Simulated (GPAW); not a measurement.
# The Rh L₃ edge of CaRhO₃ with and without a core hole

CaRhO₃, orthorhombic, space group Cmcm (No. 63), with a = 3.113 Å, b = 9.802 Å and c = 7.298 Å. Nearest to the absorbing atom are six O at 1.97 to 2.03 Å. GPAW gave the spectrum, with LDA and dipole transitions into the empty bands. The lines are broadened by a Gaussian of 2.13 eV full width that widens to 3.5 eV at 25 eV.

Both curves are for the same site and scaled to the same mean over the first 20 eV, so a change of the whole doesn't show. Each counts energy from its own Fermi level.

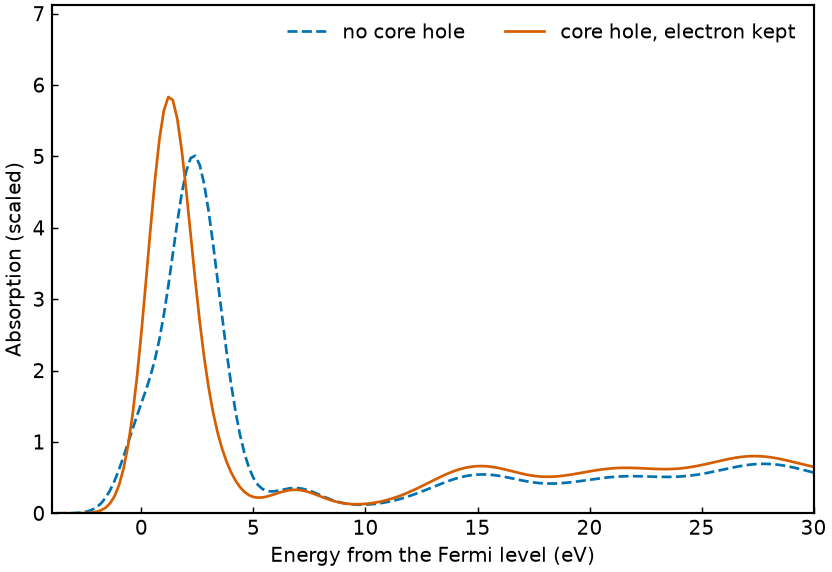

Point by point the curves differ by up to 49 % of the greatest height. In a metal the hole can pull levels below the Fermi level, where they fill and no longer absorb. Maxima lie at 2.3, 15.2 and 27.8 eV without the hole and at 1.3, 15.2 and 27.4 eV with it. A strong maximum moves from 2.3 to 1.3 eV. The L₂ edge, which follows at higher energy, isn't included. The cell is small for a core hole: its images are 6.8 Å away. The cell comes from a calculation, not from diffraction.

Run times and hardware (GPAW, LDA, CaRhO3, cutoff 500 eV), all on 4 MPI ranks of Arm Neoverse V2, shared host:

| run | atoms | k-mesh | spectrum's k-mesh | empty bands | core hole | wall time |
| --- | --- | --- | --- | --- | --- | --- |
| SCF | 10 | 8×8×4 | – | – | – | 100 s |
| core-level spectrum | 10 | 11×11×5 | 9×9×4 | 79 | – | 6.4 min |
| core-level spectrum | 30 | 4×4×4 | 4×4×4 | 231 | XCH | 18 min |
